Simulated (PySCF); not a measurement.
# NH (imidogen): ROCCSD(T)/ccECP-cc-pVDZ (core potential)

Aim: the vertical ionisation energy of NH (imidogen) at ROCCSD(T)/ccECP-cc-pVDZ (core potential), from 2 runs. 

The results are computed with PySCF 2.14.0.

9 further runs of the same task are left out: 2 that didn't finish, 7 set aside as unsound or not needed.

**Experimental background.**

Q: What is the bond length?
A: The isotope-independent Born–Oppenheimer equilibrium distance is 103.606721 ± 0.000013 pm, derived from a Dunham analysis of rotational and ro-vibrational data for NH, ¹⁵NH, ND and ¹⁵ND [1].

Q: What are the rotational constants of ¹⁵ND?
A: Millimetre and submillimetre-wave spectroscopy of a discharge in ¹⁵N₂, D₂ and argon, in a cell cooled by liquid nitrogen, gives B₀ = 261083.4809 ± 0.0096 MHz and B₁ = 253597.797 ± 0.024 MHz, with 1σ statistical errors [1]. Zero-point motion places B₀ about 1.4 % below the equilibrium constant, as half the step from B₀ to B₁ shows.

Q: How large is the spin-spin splitting?
A: For ¹⁵ND in v = 0, the same spectra give the electron spin-spin parameter λ₀ = 27544.852 ± 0.022 MHz [1]; the zero-field splitting D is 2λ.

Q: What are the hyperfine constants?
A: In v = 0 of ¹⁵ND, the Fermi contact constants b_F are −26.519 ± 0.020 MHz for ¹⁵N and −10.062 ± 0.021 MHz for D, and the dipolar constants c are 95.154 ± 0.056 MHz and 14.236 ± 0.078 MHz [1]. The deuterium quadrupole coupling eQq is 0.271 ± 0.093 MHz [1], so its 1σ error is about a third of the value.

Q: Where does NH emit?
A: A peak at 336.0 nm in the optical emission of an Ar/H₂/N₂ hollow cathode discharge is attributed, with reference to earlier work, to the A ³Π–X ³Σ⁻ band [2]. It is the position of an emission band, not a vertical excitation energy.

Sources

[1] "The rotational spectrum of $^{15}$ND. Isotopic-independent Dunham-type analysis of the imidogen radical" (2018, arXiv:1811.02370)
[2] "Generation of Ammonia in a Pulsed Hollow Cathode Discharge Operated in an Ar/H2/N2 Gas Mixture Detected by Fourier Transform Infrared" (2024, doi:10.1021/acssuschemeng.4c08054)

This is context; the session makes no direct comparison.

## 1. Starting point

The species is NH (2 atoms), meant as a triplet with charge 0. SMILES: `[NH]`. The bond length is the measured one.

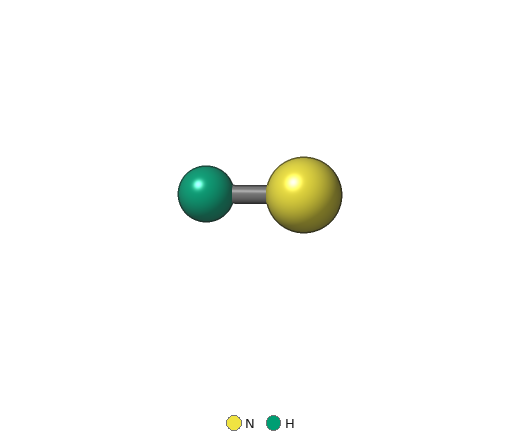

The structure, seen from a chosen angle (nitrogen yellow, hydrogen teal).

## 2. The energy at ROCCSD(T)/ccECP-cc-pVDZ (core potential)

run.py reads:

```python
from pyscf import gto, scf, cc

molecule = gto.Mole()
molecule.atom = '''
N    0.000000   0.000000   0.000000
H    0.000000   0.000000   1.036210
'''
molecule.basis = 'ccecp-cc-pvdz'
molecule.max_memory = 1860
molecule.charge = 0
molecule.spin = 2
molecule.ecp = 'ccecp'
molecule.verbose = 4
molecule.build()

myscf = scf.ROHF(molecule)
myscf.conv_tol = 1e-10
myscf.kernel()
if not myscf.converged:
    myscf = myscf.newton().run(myscf.mo_coeff, myscf.mo_occ)

mycc = cc.CCSD(myscf)
mycc.kernel()
e_t = mycc.ccsd_t()
e_final = mycc.e_tot + e_t
print(f'total energy: {e_final:.8f} hartree')
```

Command:

```console
$ OMP_NUM_THREADS=1 python run.py
```

The log of the run:

```text
PySCF version 2.14.0

[INPUT] num. atoms = 2
[INPUT] num. electrons = 6
[INPUT] charge = 0
[INPUT] spin (= nelec alpha-beta = 2S) = 2
[INPUT] symmetry False subgroup None
[INPUT] Mole.unit = angstrom
[INPUT] Symbol           X                Y                Z      unit          X                Y                Z       unit  Magmom
[INPUT]  1 N      0.000000000000   0.000000000000   0.000000000000 AA    0.000000000000   0.000000000000   0.000000000000 Bohr   0.0
[INPUT]  2 H      0.000000000000   0.000000000000   1.036210000000 AA    0.000000000000   0.000000000000   1.958153107536 Bohr   0.0

nuclear repulsion = 2.55342648169773
number of shells = 8
number of NR pGTOs = 57
number of NR cGTOs = 18
basis = ccecp-cc-pvdz
ecp = ccecp

******** <class 'pyscf.scf.rohf.ROHF'> ********
method = ROHF
initial guess = minao
damping factor = 0
level_shift factor = 0
DIIS = <class 'pyscf.scf.diis.CDIIS'>
diis_start_cycle = 1
diis_space = 8
diis_damp = 0
SCF conv_tol = 1e-10
SCF conv_tol_grad = None
SCF max_cycles = 50
direct_scf = True
direct_scf_tol = 1e-13
num. doubly occ = 2  num. singly occ = 2
Set gradient conv threshold to 1e-05
init E= -9.70718043121321
  HOMO = -0.225989204869079  LUMO = 0.199491229238271  gap/eV = 11.57791
cycle= 1 E= -10.1912753219453  delta_E= -0.484  |g|= 0.19  |ddm|= 1.44
  HOMO = -0.225825113946071  LUMO = 0.202356844366636  gap/eV = 11.65142
cycle= 2 E= -10.2062248456512  delta_E= -0.0149  |g|= 0.0611  |ddm|= 0.416
  HOMO = -0.171533878597113  LUMO = 0.220032144537906  gap/eV = 10.65505
cycle= 3 E= -10.2072106835125  delta_E= -0.000986  |g|= 0.00913  |ddm|= 0.0958
  HOMO = -0.176339214032054  LUMO = 0.222436055400151  gap/eV = 10.85123
cycle= 4 E= -10.2072720261675  delta_E= -6.13e-05  |g|= 0.00291  |ddm|= 0.0253
  HOMO = -0.175152908212112  LUMO = 0.222500017421875  gap/eV = 10.82069
cycle= 5 E= -10.2072751245312  delta_E= -3.1e-06  |g|= 0.000327  |ddm|= 0.00543
  HOMO = -0.175184716105508  LUMO = 0.222547098789536  gap/eV = 10.82283
cycle= 6 E= -10.207275196301  delta_E= -7.18e-08  |g|= 5.24e-05  |ddm|= 0.000976
  HOMO = -0.175190376867197  LUMO = 0.222558803778786  gap/eV = 10.82331
cycle= 7 E= -10.2072751987063  delta_E= -2.41e-09  |g|= 3.14e-06  |ddm|= 0.000181
  HOMO = -0.175190050920258  LUMO = 0.222558898899106  gap/eV = 10.82330
cycle= 8 E= -10.2072751987134  delta_E= -7.03e-12  |g|= 5e-07  |ddm|= 8.73e-06
  HOMO = -0.175190480797716  LUMO = 0.222558846972718  gap/eV = 10.82331
Extra cycle  E= -10.2072751987135  delta_E= -8.53e-14  |g|= 1.36e-07  |ddm|= 9.43e-07
converged SCF energy = -10.2072751987135

WARN: RCCSD method does not support ROHF method. ROHF object is converted to UHF object and UCCSD method is called.

******** <class 'pyscf.cc.uccsd.UCCSD'> ********
CC2 = 0
CCSD nocc = (np.int64(4), np.int64(2)), nmo = (18, 18)
max_cycle = 50
direct = 0
conv_tol = 1e-07
conv_tol_normt = 1e-06
diis_space = 6
diis_start_cycle = 0
diis_start_energy_diff = 1e+09
Init t2, MP2 energy = -0.103696181797156
Init E_corr(UCCSD) = -0.10835450815338
cycle = 1  E_corr(UCCSD) = -0.123512319675327  dE = -0.0151578115  norm(t1,t2) = 0.0334972
cycle = 2  E_corr(UCCSD) = -0.126497039566091  dE = -0.00298471989  norm(t1,t2) = 0.0115273
cycle = 3  E_corr(UCCSD) = -0.127871319186514  dE = -0.00137427962  norm(t1,t2) = 0.00546062
cycle = 4  E_corr(UCCSD) = -0.127803842473744  dE = 6.74767128e-05  norm(t1,t2) = 0.00160458
cycle = 5  E_corr(UCCSD) = -0.127810734539649  dE = -6.8920659e-06  norm(t1,t2) = 0.000524064
cycle = 6  E_corr(UCCSD) = -0.127820507895869  dE = -9.77335622e-06  norm(t1,t2) = 0.000232017
cycle = 7  E_corr(UCCSD) = -0.127819312416381  dE = 1.19547949e-06  norm(t1,t2) = 0.00010004
cycle = 8  E_corr(UCCSD) = -0.127819626754737  dE = -3.14338356e-07  norm(t1,t2) = 2.08191e-05
cycle = 9  E_corr(UCCSD) = -0.127819839644303  dE = -2.12889566e-07  norm(t1,t2) = 4.49396e-06
cycle = 10  E_corr(UCCSD) = -0.127819874120404  dE = -3.44761011e-08  norm(t1,t2) = 9.64637e-07
UCCSD converged
E(UCCSD) = -10.33509507283386  E_corr = -0.1278198741204042
UCCSD(T) correction = -0.00159401165921479
total energy: -10.33668908 hartree
```

Wall time 0.66 s (1 thread of Arm Neoverse V2, shared host); peak memory 0.12 GiB.

## 3. The doublet cation at the same level

run.py reads:

```python
from pyscf import gto, cc

mol = gto.Mole()
mol.atom = '''
N      0.000000     0.000000     0.000000
H      0.000000     0.000000     1.958153
'''
mol.spin = 1
mol.max_memory = 1860
mol.unit = 'bohr'
mol.ecp = 'ccecp'
mol.verbose = 3
mol.basis = 'ccecp-cc-pvdz'
mol.charge = 1
mol.build()

mf = mol.ROHF()
mf.conv_tol = 1e-10
mf.kernel()
if not mf.converged:
    mf = mf.newton().run(mf.mo_coeff, mf.mo_occ)

mycc = cc.CCSD(mf)
mycc.kernel()
e_t = mycc.ccsd_t()
etot = mycc.e_tot + e_t
print('E(%s) = %.9f' % ('CCSD(T)', etot))
```

Command:

```console
$ OMP_NUM_THREADS=1 python run.py
```

The log of the run:

```text
converged SCF energy = -9.73328656309451

WARN: RCCSD method does not support ROHF method. ROHF object is converted to UHF object and UCCSD method is called.

E(UCCSD) = -9.848155669669715  E_corr = -0.1148691065752065
UCCSD(T) correction = -0.00175908167865784
E(CCSD(T)) = -9.849914751
```

Wall time 0.68 s (1 thread of Arm Neoverse V2, shared host); peak memory 0.12 GiB.

## 4. What came out

Level: ROCCSD(T)/ccECP-cc-pVDZ (core potential).

| quantity | value |
| --- | --- |
| triplet NH: total energy | -10.33669 Eh |
| triplet NH: dipole moment (Hartree–Fock density) | 1.70 D |
| triplet NH: correlation energy | -129.4 mEh |
| triplet NH: (T) correction | -1.59 mEh |
| triplet NH: ⟨S²⟩ of the reference determinant | 2.000 |
| triplet NH: T1 diagnostic | 0.018 |
| doublet cation: total energy | -9.84991 Eh |
| doublet cation: correlation energy | -116.6 mEh |
| doublet cation: (T) correction | -1.76 mEh |
| doublet cation: ⟨S²⟩ of the reference determinant | 0.750 |
| doublet cation: T1 diagnostic | 0.015 |
| vertical ionisation energy (to the doublet cation) | 13.246 eV |

**Reading.** The vertical ionisation energy comes to 13.25 eV (1278 kJ/mol). The triples (triplet NH) make up 1.2 % of the correlation energy. The triples (doublet cation) make up 1.5 % of the correlation energy.
